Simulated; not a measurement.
**Two runs on TaN**

System: TaN (P6₃/mmc, 4 atoms in the cell).
Method of the first run: DFT LDA, scalar-relativistic, plane waves, PAW, spin-polarised.

The structure derives from an entry of the Crystallography Open Database. Text and figures count atoms from 1; the logs count them from 0 in places.

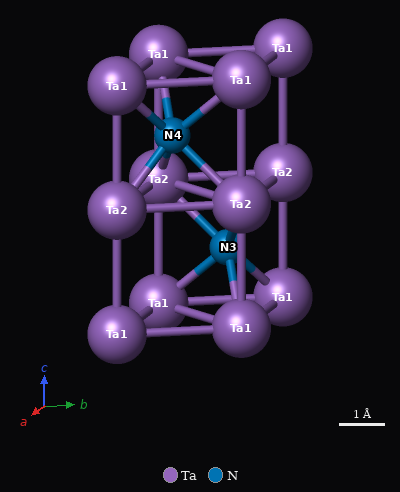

The starting structure (ball-and-stick view of the cell of the calculation, seen slightly off an axis; atoms are numbered from 1 in the order of the input). An atom can appear more than once, as a periodic image.

### Input file, the first run
```yaml
crystal:
  lattice:
    - [2.8205369201, 0.0, 0.0]
    - [-1.4102684601, 2.4426566252, 0.0]
    - [0.0, 0.0, 5.7432190044]
  atoms:
    - { symbol: Ta, position: [0.0, 0.0, 0.0], spin: 0.05 }
    - { symbol: Ta, position: [0.0, 0.0, 0.5], spin: 0.05 }
    - { symbol: "N", position: [0.3333333333, 0.6666666667, 0.25] }
    - { symbol: "N", position: [0.6666666667, 0.3333333333, 0.75] }
basis:
  ecutwfc: 420
  ecutrho_ratio: 4
kpoints:
  mp_grid: { grid: [8, 8, 6] }
hamiltonian:
  xc: lda
scf:
  occupations: { method: gaussian, width: 0.05 }
output:
  forces: true
  stress: true
  eigenvalues: true
  populations: true
magnetization:
  spin_polarized: true
relax:
  f_tol: 0.02
  max_steps: 40
  cell: { stress_tol: 0.2, fix: [volume] }
checkpoint:
  read: start.run
  write: ck
  compress: false
  write_wavefunctions: false
  write_every: 100000
```

Launched with:
```bash
dft run input.yaml --threads 4 --pin off --max-ram 8192MiB --backend cpu --events-out ev --progress --plain --runs-dir out
```

Hardware: 4 threads of Arm Neoverse V1, 24 GiB of memory available, shared host.

### Output, shortened to warnings, some set-up lines, iterations and results (the first run)
```
Warning: checkpoint.read: basis.xc_grid differs: saved 2, current 1 (points along each axis for each point of the dense box; where the key is left out runs that use forces, runs that use the stress, dielectric runs by a finite field, finite-displacement phonons, runs of phonons.displacement_patterns under a GGA or a meta-GGA, phonons by method: dfpt, dielectric runs by the response, runs on …
Warning: checkpoint.read: hamiltonian.xc differs: saved pbe, current lda; the SCF iterates under this deck's functional from the saved state
WARN: the starting moments were not kept: the SCF closed with an absolute magnetisation of 2.6e-9 μB, where they sum to 0.1 μB in size (2 sites). That is at most 0.1 of that sum. Measured as dr2_m measures the in/out step, that magnetisation stands 1.1e-18 eV from none, at or under the dr2_threshold of 1.0e-7 eV: it is no larger than a step whose dr2_m would equal this threshold. The system may …
Basis set: ecut = 420 eV, 787 PW (Γ)
Symmetry: 24 space group operations
k-points: 40 of 384
Initial density: read from a saved state, or passed on in memory by an earlier SCF of this step, an earlier step, the calling program or the single point that the run made first
[...]
SCF iter   1: F=—  HF=-20117.600918 eV  |F-HF|=—  |Δ(HF+E_count)|=         —  Δρ=5.62e-3 (↑5.62e-3 ↓5.62e-3)  dr2=5.55e-2  dr2_m=3.87e-13  M=0.000 μB ∫|m|=0.000 μB  β_m=0.30  …
SCF iter   2: F=—  HF=-20117.591183 eV  |F-HF|=—  |Δ(HF+E_count)|=   9.73e-3  Δρ=2.84e-3 (↑2.84e-3 ↓2.84e-3)  dr2=1.32e-2  dr2_m=3.33e-13  M=0.000 μB ∫|m|=0.000 μB  β_m=0.43  …
SCF iter   3: F=—  HF=-20117.588019 eV  |F-HF|=—  |Δ(HF+E_count)|=   3.16e-3  Δρ=9.18e-4 (↑9.18e-4 ↓9.18e-4)  dr2=5.93e-4  dr2_m=9.00e-14  M=-0.000 μB ∫|m|=0.000 μB  β_m=0.70 …
SCF iter   4: F=—  HF=-20117.587840 eV  |F-HF|=—  |Δ(HF+E_count)|=   1.79e-4  Δρ=1.46e-4 (↑1.46e-4 ↓1.46e-4)  dr2=2.84e-5  dr2_m=9.49e-14  M=-0.000 μB ∫|m|=0.000 μB  β_m=0.85 …
SCF iter   5: F=—  HF=-20117.587834 eV  |F-HF|=—  |Δ(HF+E_count)|=   5.70e-6  Δρ=1.86e-5 (↑1.86e-5 ↓1.86e-5)  dr2=3.68e-7  dr2_m=6.59e-14  M=-0.000 μB ∫|m|=0.000 μB  β_m=0.92 …
[... 21 lines ...]
SCF iter   1: F=—  HF=-20117.588659 eV  |F-HF|=—  |Δ(HF+E_count)|=         —  Δρ=8.74e-6 (↑8.74e-6 ↓8.74e-6)  dr2=1.12e-8  dr2_m=5.78e-15  M=-0.000 μB ∫|m|=0.000 μB  β_m=0.30 …
SCF iter   2: F=—  HF=-20117.588657 eV  |F-HF|=—  |Δ(HF+E_count)|=   2.38e-6  Δρ=6.27e-6 (↑6.27e-6 ↓6.27e-6)  dr2=5.76e-9  dr2_m=5.76e-16  M=-0.000 μB ∫|m|=0.000 μB  β_m=0.65 …
SCF iter   3: F=-20117.588657 eV  HF=-20117.588657 eV  |F-HF|=2.91e-10  |Δ(HF+E_count)|=   1.05e-8  Δρ=7.02e-7 (↑7.02e-7 ↓7.00e-7)  dr2=4.27e-10  dr2_m=1.35e-15  M=0.000 μB …
SCF 4 converged in 3 iterations: F = -20117.588657 eV  dr2 = 4.27e-10
relax step   4: F+E_penalty+E_count = -20117.58865658 eV  Δ(F+E_penalty+E_count) = -4.593e-5 eV  max|allowed force component| = 2.591e-16 eV/Å  Δτ_max = 0.0000 Å  P = +20.603 …
basis re-selected at this cell: Δ(F+E_penalty+E_count) = -4.593e-5 eV, ΔP = +0.000 GPa vs the last step (what re-selecting the basis moved, of the pressure what is left beyond the Pulay correction that the steps carried, after the strain that the cell walked since its last selection, with what the …
SCF converged after 3 iterations
Magnetization: 0.0000 μB (18.0000 up, 18.0000 down)
Absolute magnetization: 0.0000 μB (∫|ρ↑−ρ↓|, with the PAW one-centre terms)
Spin contamination: 0.0000 ħ² per cell (⟨S²⟩ above its minimum at these occupations)
Per-site moments (μB) at R_I (Å): [(3.2478385693356857e-9, 0.8952219175560352), (3.247838568712912e-9, 0.8952219175560352), (-4.8345465942174965e-9, 0.8952219175560352), (-4.83454659716134e-9, 0.8952219175560352)]
Free energy (F): -20117.588657 eV
Harris-Foulkes:  -20117.588657 eV  (|F-HF|=2.91e-10)
Internal energy: -20117.586946 eV  (E = F + TS)
E sigma→0 (E₀):  -20117.587802 eV
Entropy (-TS):   -0.001710 eV (-0.428 meV/atom)
Fermi energy:    21.723280 eV
--- Per-component energies (eV) ---
  E_band       = -46.044126
  E_kinetic    = 1012.564886
  E_local      = -1098.321149  (includes V_loc(G=0)·N_el)
  E_nonlocal   = 137.175919
  E_hartree    = 375.863365
  E_xc         = -559.506646
  E_vxc        = -568.940410  (∫ρ·V_xc dr)
  E_paw        = -16537.026063  (= ΣΔE_a)
  E_vpaw       = -280.250508  (= ΣTr[D̂ρ^β])
  E_aug_tail   = 0.000536  (compensation charges beyond the density's cutoff)
  E_ewald      = -3449.015688
  E_core_change = 0.677894  (= ΣΔE_core)
  E_smearing   = -0.001710  (= −TS)
  E_closure    = 0.000000  (closes the sum)
  Σ components = -20117.588657   (vs F -20117.588657, Δ=0.00e0)
--- Forces (eV/Å), atoms counted from 1 ---
  atom   1  Ta     0.00000000     0.00000000     0.00000000
  atom   2  Ta    -0.00000000    -0.00000000     0.00000000
  atom   3  N      0.00000000     0.00000000     0.00000000
  atom   4  N     -0.00000000    -0.00000000     0.00000000
  max |Σ_I F_I| component: 1.05e-29 eV/Å
--- Stress (GPa, compression-positive) ---
       20.614540      -0.000000       0.000000
        0.000000      20.614540       0.000000
        0.000000       0.000000      20.578792
  P = ⅓ Tr σ = 20.6026 GPa (206.026 kbar)
--- Relaxed structure (3 steps of the walk, 2 accepted, 1 SCFs on fresh bases) ---
[...]
```

For the second run the input was changed thus:
```diff
-  xc: lda
+  xc: rpbe
+  dispersion: d4
```

Predict how the results change.

The total energies belong to different models, so their difference says nothing on which is more stable or more accurate. The pressure goes from 20.60 to 31.67 GPa. The functional changes from LDA to RPBE. On the same kind of shared host the second run took about 0.63 times as long.

### Output, shortened to warnings, some set-up lines, iterations and results (the second run)
```
Warning: checkpoint.read: hamiltonian.xc differs: saved pbe, current rpbe; the SCF iterates under this deck's functional from the saved state
WARN: the starting moments were not kept: the SCF closed with an absolute magnetisation of 6.8e-7 μB, where they sum to 0.1 μB in size (2 sites). That is at most 0.1 of that sum. Measured as dr2_m measures the in/out step, that magnetisation stands 9.9e-14 eV from none, at or under the dr2_threshold of 1.0e-7 eV: it is no larger than a step whose dr2_m would equal this threshold. The system may …
Basis set: ecut = 420 eV, 787 PW (Γ), exchange–correlation on 40×40×80 points (8 copies of the dense FFT grid, shifted against one another)
Symmetry: 24 space group operations
k-points: 40 of 384
Initial density: read from a saved state, or passed on in memory by an earlier SCF of this step, an earlier step, the calling program or the single point that the run made first
[...]
SCF iter   1: F=—  HF=-20666.153055 eV  |F-HF|=—  |Δ(HF+E_count)|=         —  Δρ=1.30e-3 (↑1.30e-3 ↓1.30e-3)  dr2=9.21e-4  dr2_m=3.93e-13  M=0.000 μB ∫|m|=0.000 μB  β_m=0.30  …
SCF iter   2: F=—  HF=-20666.152878 eV  |F-HF|=—  |Δ(HF+E_count)|=   1.77e-4  Δρ=7.26e-4 (↑7.26e-4 ↓7.26e-4)  dr2=2.53e-4  dr2_m=1.03e-12  M=0.000 μB ∫|m|=0.000 μB  β_m=0.37  …
SCF iter   3: F=—  HF=-20666.152853 eV  |F-HF|=—  |Δ(HF+E_count)|=   2.50e-5  Δρ=4.28e-4 (↑4.27e-4 ↓4.28e-4)  dr2=7.61e-5  dr2_m=3.96e-13  M=0.000 μB ∫|m|=0.000 μB  β_m=0.53  …
SCF iter   4: F=—  HF=-20666.152844 eV  |F-HF|=—  |Δ(HF+E_count)|=   9.22e-6  Δρ=2.94e-5 (↑2.93e-5 ↓2.94e-5)  dr2=8.89e-7  dr2_m=1.44e-12  M=0.000 μB ∫|m|=0.000 μB  β_m=0.67  …
SCF iter   5: F=-20666.152843 eV  HF=-20666.152843 eV  |F-HF|=3.89e-8  |Δ(HF+E_count)|=   7.01e-8  Δρ=6.32e-6 (↑6.28e-6 ↓6.32e-6)  dr2=5.07e-8  dr2_m=5.55e-13  M=0.000 μB …
SCF 1 converged in 5 iterations: F = -20666.152843 eV  dr2 = 5.07e-8
relax step   1: F+E_penalty+E_count = -20666.15284343 eV  Δ(F+E_penalty+E_count) = +0.000e0 eV  max|allowed force component| = 2.961e-16 eV/Å  Δτ_max = 0.0000 Å  P = +31.668 …
SCF iter   1: F=—  HF=-20666.152843 eV  |F-HF|=—  |Δ(HF+E_count)|=         —  Δρ=6.21e-6 (↑6.17e-6 ↓6.21e-6)  dr2=4.83e-8  dr2_m=5.84e-13  M=0.000 μB ∫|m|=0.000 μB  β_m=0.30  …
SCF iter   2: F=—  HF=-20666.152843 eV  |F-HF|=—  |Δ(HF+E_count)|=   4.69e-7  Δρ=3.04e-6 (↑3.04e-6 ↓3.02e-6)  dr2=4.13e-9  dr2_m=3.15e-13  M=0.000 μB ∫|m|=0.000 μB  β_m=0.31  …
SCF iter   3: F=—  HF=-20666.152843 eV  |F-HF|=—  |Δ(HF+E_count)|=  9.24e-10  Δρ=2.07e-6 (↑2.07e-6 ↓2.06e-6)  dr2=1.81e-9  dr2_m=2.04e-13  M=0.000 μB ∫|m|=0.000 μB  β_m=0.61  …
SCF iter   4: F=-20666.152843 eV  HF=-20666.152843 eV  |F-HF|=1.09e-11  |Δ(HF+E_count)|=  9.82e-10  Δρ=1.27e-7 (↑1.27e-7 ↓1.26e-7)  dr2=7.98e-12  dr2_m=1.20e-14  M=0.000 μB …
SCF 2 converged in 4 iterations: F = -20666.152843 eV  dr2 = 7.98e-12
relax step   2: F+E_penalty+E_count = -20666.15284346 eV  Δ(F+E_penalty+E_count) = -3.040e-8 eV  max|allowed force component| = 2.729e-16 eV/Å  Δτ_max = 0.0000 Å  P = +31.667 …
basis re-selected at this cell: Δ(F+E_penalty+E_count) = -3.040e-8 eV, ΔP = -0.001 GPa vs the last step (what re-selecting the basis moved, of the pressure what is left beyond the Pulay correction that the steps carried, after the strain that the cell walked since its last selection, with what the …
SCF converged after 4 iterations
Magnetization: 0.0000 μB (18.0000 up, 18.0000 down)
Absolute magnetization: 0.0000 μB (∫|ρ↑−ρ↓|, with the PAW one-centre terms)
Spin contamination: 0.0000 ħ² per cell (⟨S²⟩ above its minimum at these occupations)
Per-site moments (μB) at R_I (Å): [(1.2892099110057786e-8, 0.8955473601637115), (1.2892099111999971e-8, 0.8955473601637115), (-2.8273137733703537e-8, 0.8955473601637115), (-2.8273137708357105e-8, 0.8955473601637117)]
Free energy (F): -20666.152843 eV
Harris-Foulkes:  -20666.152843 eV  (|F-HF|=1.09e-11)
Internal energy: -20666.151451 eV  (E = F + TS)
E sigma→0 (E₀):  -20666.152147 eV
Entropy (-TS):   -0.001393 eV (-0.348 meV/atom)
Fermi energy:    22.210881 eV
--- Per-component energies (eV) ---
  E_band       = -31.410737
  E_kinetic    = 1014.486828
  E_local      = -1081.752400  (includes V_loc(G=0)·N_el)
  E_nonlocal   = 119.980478
  E_hartree    = 375.867701
  E_xc         = -564.966021
  E_vxc        = -570.388011  (∫ρ·V_xc dr)
  E_paw        = -17077.775110  (= ΣΔE_a)
  E_vpaw       = -265.473554  (= ΣTr[D̂ρ^β])
  E_aug_tail   = 0.000549  (compensation charges beyond the density's cutoff)
  E_ewald      = -3449.213944
  E_disp       = -2.687298  (pairwise vdW)
  E_core_change = -0.092234  (= ΣΔE_core)
  E_smearing   = -0.001393  (= −TS)
  E_closure    = 0.000000  (closes the sum)
  Σ components = -20666.152843   (vs F -20666.152843, Δ=0.00e0)
--- Forces (eV/Å), atoms counted from 1 ---
  atom   1  Ta     0.00000000    -0.00000000    -0.00000000
  atom   2  Ta     0.00000000     0.00000000     0.00000000
  atom   3  N      0.00000000    -0.00000000     0.00000000
  atom   4  N     -0.00000000     0.00000000     0.00000000
  max |Σ_I F_I| component: 3.70e-17 eV/Å
--- Stress (GPa, compression-positive) ---
       31.658656      -0.000000       0.000000
       -0.000000      31.658656       0.000000
        0.000000       0.000000      31.685018
  P = ⅓ Tr σ = 31.6674 GPa (316.674 kbar)
--- Relaxed structure (1 steps of the walk, 1 accepted, 1 SCFs on fresh bases) ---
[...]
```

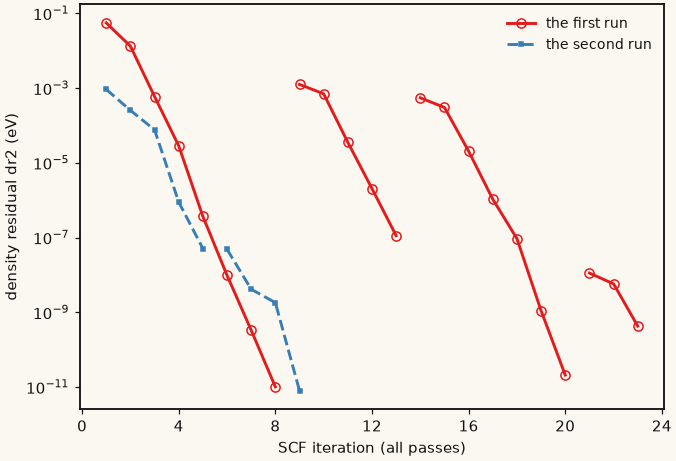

Convergence of the two runs: density residual dr2 against the SCF iteration. A break in a curve parts two SCF passes. The first run takes 23 iterations in all, and the second run takes 9.

### The two runs side by side

```tsv
quantity	the first run	the second run
outcome	converged	converged
free energy per atom (eV)	−5029.3972	−5166.5382
energy per atom, smearing taken to zero (eV)	−5029.3970	−5166.5380
gap on the mesh (eV)	0.00	0.00
net moment of the cell (μB)	0.00	0.00
absolute moment of the cell (μB)	0.00	0.00
pressure (GPa)	20.60	31.67
largest force (eV/Å)	0.000	0.000
irreducible k-points	40	40
wall time (shared host)	5 s	3.2 s
```

For both runs: Warnings: some starting moments were not kept. Spin–orbit coupling is left out, which matters for Ta. For the first run: The cell is under a pressure of 21 GPa at this level, so it is not at its equilibrium volume. For the second run: The cell is under a pressure of 32 GPa at this level, so it is not at its equilibrium volume.
